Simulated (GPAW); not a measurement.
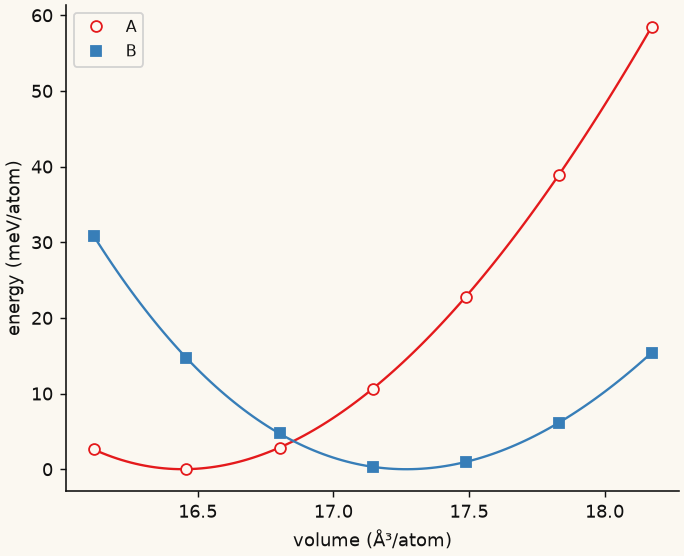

The figure compares two calculations of the energy against volume, each curve from its own zero. The first is for TiClO, space group Pmmn (No. 59).

The cell holds 6 atoms.

Computed with GPAW 26.7.0: PAW DFT in plane waves, on a grid or in atomic orbitals, no spin polarisation; energies at scaled volumes of the given cell, shape and fractions fixed, counted from the fit's minimum, third-order Birch-Murnaghan fit. Level: r2SCAN.

k mesh 5×5×3; occupations Fermi–Dirac; smearing width 0.05 eV; potentials GPAW PAW data sets (gpaw data 1.2.1); wave cutoff 800 eV; program settings basis pw.

In the second, the level changes from r2SCAN to LDA.

### Which of A and B is the second calculation, and what did the change do?

A. The equilibrium volume falls from 17.27 to 16.45 Å³/atom (−4.7 %) and the bulk modulus rises from 114 to 123 GPa (+7.9 %).

For r2SCAN, limits of the calculation: the fit and the printed pressures don't fully agree, or the minimum lies near the end of the range; shape and atomic fractions are frozen while scaling, which makes layered, chain and framework solids too stiff.

For LDA, limits of the calculation: shape and atomic fractions are frozen while scaling, which makes layered, chain and framework solids too stiff.

V0 and the bulk modulus come from third-order Birch–Murnaghan fits.

Wall-clock times with 6 atoms in the input: LDA equation of state, 4.3 min on 4 MPI ranks of AMD EPYC 7R43 (Zen 3); r2SCAN equation of state, 9.1 min on 4 MPI ranks of Arm Neoverse V2. Each time covers all that its run computed. The hosts were shared with other jobs.
